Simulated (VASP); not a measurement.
# TiO2 (Rutile): the band gap up a ladder of functionals, part 2 of 2

How far up the ladder of functionals must one climb to get the gap of TiO2 (Rutile) right? The start is a cell from a database of measured crystal structures.

VASP 6.6.1, plane waves and PAW; the level of theory is named at each step.

So far, least gap on mesh and path (eV): step 2 (bands, level LDA) 1.77; step 4 (bands, level r2SCAN) 2.24; step 5 (bands, level TB-mBJ) 2.74; step 6 (bands, level AM05) 1.83; step 7 (bands, level TPSS) 1.98.

## 9. Bands with HSE06

This step: HSE06; plane waves and PAW (Ti_sv, O) (VASP 6.6.1).

HSE06 mixes in a quarter of exact exchange at short range, at far higher cost; in semiconductors this cures much of the gap error, while metals seldom gain.

Input file INCAR:

```
SYSTEM = TiO2
PREC = Accurate
ENCUT = 520
EDIFF = 1E-06
NELM = 100
ISMEAR = 0
SIGMA = 0.02
LREAL = .FALSE.
ALGO = Normal
LHFCALC = .TRUE.
AEXX = 0.25
GGA = PE
HFSCREEN = 0.2
LASPH = .TRUE.
NBANDS = 30
PRECFOCK = Fast
LORBIT = 11
LWAVE = .FALSE.
LCHARG = .FALSE.
KPAR = 4
```

Input file POSCAR:

```
TiO2
1.0
    4.5922000000      0.0000000000      0.0000000000
    0.0000000000      4.5922000000      0.0000000000
    0.0000000000      0.0000000000      2.9574000000
Ti O
2 4
Direct
    0.0000000000      0.0000000000      0.0000000000
    0.5000000000      0.5000000000      0.5000000000
    0.3049600000      0.3049600000      0.0000000000
    0.1950400000      0.8049600000      0.5000000000
    0.6950400000      0.6950400000      0.0000000000
    0.8049600000      0.1950400000      0.5000000000
```

Input file KPOINTS:

```
Automatic mesh
0
Gamma
3 3 5
0 0 0
```

Input file KPOINTS_OPT:

```
Line mode
6
Line-mode
Reciprocal
  0.00000000   0.00000000   0.00000000 GAMMA
  0.00000000   0.50000000   0.00000000 X

  0.00000000   0.50000000   0.00000000 X
  0.50000000   0.50000000   0.00000000 M

  0.50000000   0.50000000   0.00000000 M
  0.00000000   0.00000000   0.00000000 GAMMA

  0.00000000   0.00000000   0.00000000 GAMMA
  0.00000000   0.00000000   0.50000000 Z

  0.00000000   0.00000000   0.50000000 Z
  0.00000000   0.50000000   0.50000000 R

  0.00000000   0.50000000   0.50000000 R
  0.50000000   0.50000000   0.50000000 A

  0.50000000   0.50000000   0.50000000 A
  0.00000000   0.00000000   0.50000000 Z

  0.00000000   0.50000000   0.00000000 X
  0.00000000   0.50000000   0.50000000 R

  0.50000000   0.50000000   0.00000000 M
  0.50000000   0.50000000   0.50000000 A
```

The projector-augmented-wave data sets are Ti_sv and O (PBE family, release 64).

The WAVECAR or CHGCAR of an earlier step is read.

Run with:

```console
$ mpirun -np 8 vasp_std
```

Elapsed: 5.1 min, on 8 MPI ranks of AMD EPYC 7R43, shared host.

The run ended with an error.

VASP's message: “internal error in CHECK_GEN_LAYOUT: G-vectors changed at ik:15 old: 1682 new: 1681”. No number of this run is used.

## 10. Starting orbitals for the hybrid, ENCUT 527

This step: PBE; plane waves and PAW (Ti_sv, O) (VASP 6.6.1).

Again a semilocal start for the hybrid that follows.

Input file INCAR:

```
SYSTEM = TiO2
PREC = Accurate
ENCUT = 527
EDIFF = 1E-05
NELM = 100
ISMEAR = 0
SIGMA = 0.02
LREAL = .FALSE.
ALGO = Normal
GGA = PE
NBANDS = 30
LASPH = .TRUE.
LORBIT = 11
LWAVE = .TRUE.
LCHARG = .FALSE.
KPAR = 4
NCORE = 2
```

POSCAR is that of step 9.

KPOINTS is that of step 9.

Run with:

```console
$ mpirun -np 8 vasp_std
```

Elapsed: 10 s, on 8 MPI ranks; peak memory 0.94 GiB.

Numbers from this step:

```yaml
fermi_energy: 5.065 eV
pressure: 6.081 GPa
```

Force by atom:

| atom | x (eV/Å) | y (eV/Å) | z (eV/Å) | size |
| --- | --- | --- | --- | --- |
| Ti1 | 0.000 | 0.000 | 0.000 | 0.000 |
| Ti2 | 0.000 | 0.000 | 0.000 | 0.000 |
| O3 | -0.091 | -0.091 | 0.000 | 0.128 |
| O4 | 0.091 | -0.091 | 0.000 | 0.128 |
| O5 | 0.091 | 0.091 | 0.000 | 0.128 |
| O6 | -0.091 | 0.091 | 0.000 | 0.128 |

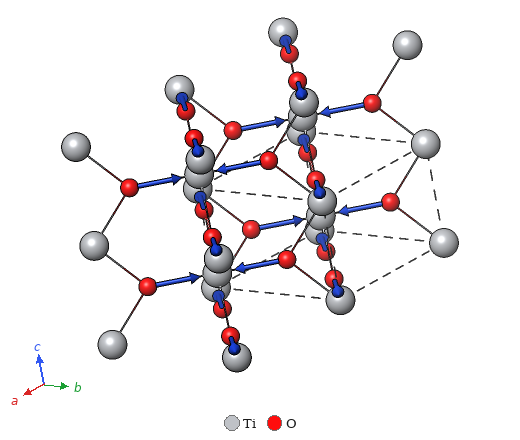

Force as arrows, the longest 0.128 eV/Å. 2×1×2 cells are drawn. Some periodic images of atoms are drawn too.

## 11. Bands with HSE06 (run 2)

This step: HSE06; plane waves and PAW (Ti_sv, O) (VASP 6.6.1).

Input file INCAR:

```
SYSTEM = TiO2
PREC = Accurate
ENCUT = 527
EDIFF = 1E-06
NELM = 100
ISMEAR = 0
SIGMA = 0.02
LREAL = .FALSE.
ALGO = Normal
LHFCALC = .TRUE.
AEXX = 0.25
GGA = PE
HFSCREEN = 0.2
LASPH = .TRUE.
NBANDS = 30
PRECFOCK = Fast
LORBIT = 11
LWAVE = .FALSE.
LCHARG = .FALSE.
KPAR = 4
```

POSCAR is that of step 10.

KPOINTS is that of step 10.

KPOINTS_OPT is that of step 9.

The WAVECAR or CHGCAR of an earlier step is read.

Run with:

```console
$ mpirun -np 8 vasp_std
```

The job ended after 6.1 min (8 MPI ranks).

The run ended with an error.

VASP's message: “internal error in CHECK_GEN_LAYOUT: G-vectors changed at ik:15 old: 1710 new: 1707”. No number of this run is used.

## 12. Dielectric constant for the exchange share

This step: PBE; plane waves and PAW (Ti_sv, O) (VASP 6.6.1).

A dielectric-dependent hybrid needs the dielectric constant, which this PBE response run is meant to supply.

Input file INCAR:

```
SYSTEM = TiO2
PREC = Accurate
ENCUT = 520
EDIFF = 1E-08
NELM = 100
ISMEAR = 0
SIGMA = 0.01
LREAL = .FALSE.
ALGO = Normal
GGA = PE
NBANDS = 30
LASPH = .TRUE.
LORBIT = 11
LWAVE = .FALSE.
LCHARG = .FALSE.
KPAR = 8
LEPSILON = .TRUE.
```

POSCAR is that of step 11.

Input file KPOINTS:

```
Automatic mesh
0
Gamma
9 9 14
0 0 0
```

Run with:

```console
$ mpirun -np 8 vasp_std
```

Wall time 11 min (8 MPI ranks).

The run was cut off at its time limit.

More ranks or a longer limit would be the way on.

## 13. Dielectric constant for the exchange share

INCAR is that of step 12.

POSCAR is that of step 12.

KPOINTS is that of step 12.

Run with:

```console
$ mpirun -np 8 vasp_std
```

Run time: 11 min. Hardware: 8 MPI ranks.

The run was cut off at its time limit.

More ranks or a longer limit would be the way on.

## 14. The ladder as a table

This step: ladder of functionals on one cell; plane waves and PAW (VASP 6.6.1).

Derived from the runs above.

A gap of 0 means none; cost is the wall time of each run, as given at its step, times its ranks, without the set-up around it. Results by level, by row:

| level | gap (eV) | least direct gap (eV) | pressure (GPa) | cost (core minutes) |
| --- | --- | --- | --- | --- |
| LDA | 1.775 | 1.775 | -6.74 | 8.67 |
| PBE | 1.867 | 1.867 | 6.1 | 10.1 |
| r2SCAN | 2.237 | 2.237 | 1.47 | 30.7 |
| TB-mBJ | 2.74 | 2.748 | - | 17.3 |
| AM05 | 1.829 | 1.829 | -0.58 | 10.5 |
| TPSS | 1.975 | 1.975 | 5.12 | 34.7 |

## 15. Summary of results

```json
{
 "gap, LDA": "1.77 eV",
 "gap, PBE": "1.87 eV",
 "gap, r2SCAN": "2.24 eV",
 "gap, TB-mBJ": "2.74 eV",
 "gap, AM05": "1.83 eV",
 "gap, TPSS": "1.98 eV"
}
```

In words: For TiO2 (Rutile) the functional decides between a gap of 1.77 eV (LDA) and 2.74 eV (TB-mBJ), while across these levels the cost spans a factor of 4.0. No level that was run brings the gap within 0.21 eV of experiment (a bound picked here). In most such crystals zero-point and thermal motion narrow the gap, so the static value to match lies above the measured one, and levels a little over it fare better than the table shows. The levels disagree on whether the gap is direct: it is with LDA, PBE, r2SCAN, AM05 and TPSS. All levels use one geometry and one mesh, kept coarse to afford the hybrids, so no gap here is fully converged. Costs come from a shared host. Not obtained: HSE06, because the run crashed. Not obtained: the dielectric constant with PBE, because the run hit its time limit. These are single-particle gaps of a static lattice, without excitons or temperature.

Calculation against experiment:

| quantity | measured | LDA | PBE | r2SCAN | TB-mBJ | AM05 | TPSS |
| --- | --- | --- | --- | --- | --- | --- | --- |
| band gap (least gap) (eV) | 3.03 | 1.77 (-1.26 eV) | 1.87 (-1.16 eV) | 2.24 (-0.79 eV) | 2.74 (-0.29 eV) | 1.83 (-1.20 eV) | 1.98 (-1.05 eV) |

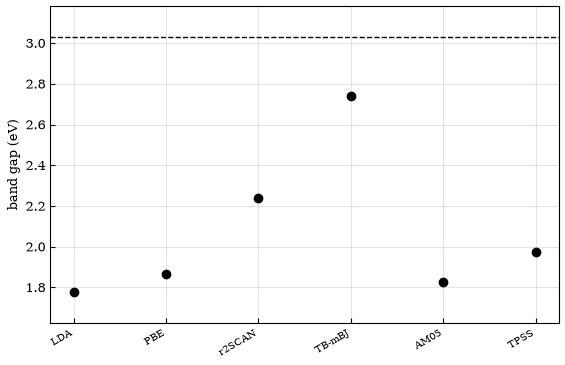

The band gap by level; the dashed line is the measured value.

Measured values from arxiv:1612.05679 (2016).

How well it matches: For the band gap, of the levels listed nearest comes TB-mBJ (-0.29 eV, fair agreement) and farthest LDA (-1.26 eV, a clear miss). Zero-point and thermal motion shift the measured gap. No cell relaxation is part of this session.

[Lines on the potential files, build, host, timing and source positions are cut from VASP's logs without a mark.]

[Logs are printed without paths, hosts, clocks, repeated set-up lines and the standing remarks that a program may print on its own settings, such as how far it seeks lower states.]

[Hosts, paths, dates, database ids (printed as entryN), source tags and the programs' standing remarks are cut or masked in the printed files.]

[A measured line is paired with the nearest computed mode of its activity, which favours agreement.]

[In band tables of VASP the shares of atoms and orbitals are scaled to a sum of 1 inside the atoms' spheres.]
